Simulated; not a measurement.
# BGeO (doublet): correlated methods under varied settings

Aim: run BGeO (doublet) at one geometry under a spread of methods and options, and see what each costs and gives.

Method: the settings change from run to run; program: unnamed code, Gaussian basis.

18 further runs of the same task are left out: 4 that didn't finish, 14 set aside as unsound or not needed.

## (1) The system

The geometry is a PBE0/def2-TZVP stationary point (not a proven minimum) of the parent state, kept for this charge and spin. No spin-orbit coupling is included. The filled d shell of Ge may be among the frozen orbitals whatever the setting's name suggests; the logs give the count.

3 atoms, charge 0, spin multiplicity 2.

Atoms are counted from 1 here; the program's logs count them from 0.

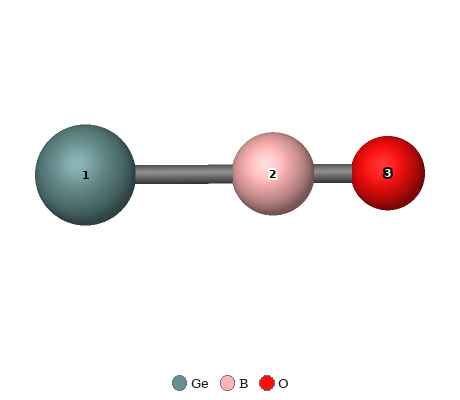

The geometry (germanium teal, boron pink, oxygen red); atoms are numbered from 1 in the order of the file.

## (2) CASCI(5,5)/STO-3G

Contents of in.yaml:

```yaml
crystal:
  periodic: [false, false, false]
  atoms:
    - {symbol: Ge, position_ang: [0.000000, 0.000000, 1.719100]}
    - {symbol: B, position_ang: [0.000000, 0.000000, -0.255500]}
    - {symbol: O, position_ang: [0.000000, 0.000000, -1.463600]}
basis:
  gaussian: {orbitals: STO-3G}
magnetization: {spin_polarized: false, initial_magnetization: 1}
correlation: {active_space: {window: {electrons: 5, orbitals: 5}, fixed_orbitals: true}}
accuracy: high
scf: {lower_state_search: off}
output: {forces: true}
```

Launch:

```bash
> dft run in.yaml --threads 1 --pin off --events-out ev --progress --plain --max-ram 2393MiB
```

Standard output:

```text
Functional definition: HF
  name "HF"
  cite "Fock, Z. Phys. 61, 126 (1930) doi:10.1007/BF01340294"
  parent pbe
  exchange = exact_x
  correlation = 0
these checks for a lower state are left out or cut short: starts, cluster_reference, orbital_swaps, neighbouring_geometries, increment
399 factors; integrals over basis functions are off by at most 3.6e-9 eV
mean field evaluation 1: about -58498.6694 eV, gradient 3.3e1 eV
mean field evaluation 2: about -58498.7030 eV, gradient 3.3e1 eV
mean field evaluation 4: about -58502.8306 eV, gradient 2.2e0 eV
mean field evaluation 8: about -58502.8670 eV, gradient 1.9e-4 eV
mean field evaluation 16: about -58502.8637 eV, gradient 2.1e-8 eV
mean field -58502.86370923 eV, -2149.9405866488 hartree, gradient 2.1e-8 eV, S^2 0.750000; 0 other end points of the search recorded, 0 dependent functions left out
reference -58502.86370923 eV, -2149.9405866488 hartree; 23, 22 occupied and 5, 6 virtual orbitals, 399 factors
state -58503.05348256 eV, -2149.9475606900 hartree
the calculation of the forces begins
Total energy: -58503.05348256 eV, -2149.9475606900 hartree
Atom 0 at     0.000000     0.000000     1.719100 Å, force     0.000000    -0.000000    -0.781093 eV/Å
Atom 1 at     0.000000     0.000000    -0.255500 Å, force     0.000000    -0.000000    -2.406070 eV/Å
Atom 2 at     0.000000     0.000000    -1.463600 Å, force    -0.000000     0.000000     3.187163 eV/Å
Dipole moment:    -0.000000     0.000000     0.418130 e Å
Checks for a lower state left out: starts, cluster_reference, orbital_swaps, neighbouring_geometries, increment
```

Run time: 0.6 s. Hardware: 1 thread of Arm Neoverse V1, shared host.

From the report: 24 determinants; active occupations 2.00, 1.97, 1.00, 0.03, 0.00.

## (3) CCSD(T)/STO-3G

Edit in.yaml of step 2 so:

```diff
@@ -9,5 +9,4 @@
 magnetization: {spin_polarized: false, initial_magnetization: 1}
-correlation: {active_space: {window: {electrons: 5, orbitals: 5}, fixed_orbitals: true}}
-accuracy: high
-scf: {lower_state_search: off}
-output: {forces: true}
+hamiltonian: {xc: {name: B3LYP}}
+correlation: {method: ccsd_t, electrons: outside_noble_gas, diis_vectors: 2}
+scf: {lower_state_search: full}
```

Launched as before.

Standard output, cut to the lines that bear on the results:

```text
Functional definition: B3LYP
  name "B3LYP"
  cite "Stephens, Devlin, Chabalowski & Frisch, J. Phys. Chem. 98, 11623 (1994) doi:10.1021/j100096a001"
  cite "Becke, Phys. Rev. A 38, 3098 (1988) doi:10.1103/PhysRevA.38.3098"
  cite "Lee, Yang & Parr, Phys. Rev. B 37, 785 (1988) doi:10.1103/PhysRevB.37.785"
  cite "Vosko, Wilk & Nusair, Can. J. Phys. 58, 1200 (1980) doi:10.1139/p80-159"
[...]
311 factors; integrals over basis functions are off by at most 3.8e-5 eV
[...]
mean field -58550.56090251 eV, -2151.6934261718 hartree, gradient 1.0e-6 eV, S^2 0.750000; 16 other end points of the search recorded, 0 dependent functions left out
[...]
16 core orbitals not correlated, not the lowest: weight in the atoms' cores, before any rotation towards them, 0.918 or more for the frozen orbitals, at most 0.053 for the correlated occupied ones
reference -58501.89767862 eV, -2149.9050856789 hartree; 7, 6 occupied and 5, 6 virtual orbitals, 311 factors
second order -4.04803132 eV of doubles, -0.22483026 eV of singles
cycle   1  -3.79738980 eV  change    4.4e-1 eV  update   1.5e-1
[...]
cycle  14  -4.27060320 eV  change   -4.4e-8 eV  update   1.1e-5
perturbative correction -0.26143354 eV, -0.0096075053 hartree
Total energy: -58506.42971536 eV, -2150.0716349572 hartree
```

Run time: 10 s. Hardware: 1 thread of Arm Neoverse V1, shared host.

From the report: correlation -4.5320 eV; T1 0.018; largest double amplitude 0.10. The orbitals are Kohn-Sham ones, so correlation energy and T1 don't compare with those on Hartree-Fock orbitals.

## (4) CISD/def2-SVPD

Contents of in.yaml:

```yaml
crystal:
  periodic: [false, false, false]
  atoms:
    - {symbol: Ge, position_ang: [0.000000, 0.000000, 1.719100]}
    - {symbol: B, position_ang: [0.000000, 0.000000, -0.255500]}
    - {symbol: O, position_ang: [0.000000, 0.000000, -1.463600]}
basis:
  gaussian: {orbitals: def2-SVPD}
magnetization: {spin_polarized: false, initial_magnetization: 1}
correlation: {active_space: {ras: {orbitals: [6, 1, 58], electrons: 13, max_holes: 2, max_particles: 2}, fixed_orbitals: true}}
scf: {lower_state_search: light}
output: {forces: true}
```

Same command.

Standard output, cut to the lines that bear on the results:

```text
Functional definition: HF
  name "HF"
  cite "Fock, Z. Phys. 61, 126 (1930) doi:10.1007/BF01340294"
  parent pbe
[...]
788 factors; integrals over basis functions are off by at most 7.0e-4 eV
[...]
mean field -59173.20866645 eV, -2174.5753094507 hartree, gradient 2.9e-6 eV, S^2 0.750000; 3 other end points of the search recorded, 0 dependent functions left out
reference -59173.20866645 eV, -2174.5753094507 hartree; 23, 22 occupied and 58, 59 virtual orbitals, 788 factors
state -59181.65305134 eV, -2174.8856348714 hartree
[...]
Total energy: -59181.65305134 eV, -2174.8856348714 hartree
Atom 0 at     0.000000     0.000000     1.719100 Å, force     0.000000     0.000000     2.129018 eV/Å
Atom 1 at     0.000000     0.000000    -0.255500 Å, force    -0.000000    -0.000000    -2.084578 eV/Å
Atom 2 at     0.000000     0.000000    -1.463600 Å, force     0.000000     0.000000    -0.044440 eV/Å
Dipole moment:     0.000000     0.000000     0.673698 e Å
```

Wall time 40 s (1 thread of Arm Neoverse V1, shared host); peak memory 0.7 GiB.

From the report: 84,494 determinants.

## (5) The runs in one table

```csv
level,correlated,functions,energy (eV),time
"CASCI(5,5)/STO-3G",,28,-58503.0535,0.6 s
CCSD(T)/STO-3G (on B3LYP orbitals),outside noble gas,28,-58506.4297,10 s
CISD/def2-SVPD,outside noble gas,81,-59181.6531,40 s
```

## (6) Results

```
quantity                     value
    runs                         3
quickest  CASCI(5,5)/STO-3G, 0.6 s
 slowest      CISD/def2-SVPD, 40 s
```

What this shows: Total energies in different bases, with other cores or another treatment of relativity can't be set against each other. CISD/def2-SVPD took 66 times as long as CASCI(5,5)/STO-3G; the jobs differ in more than the method.
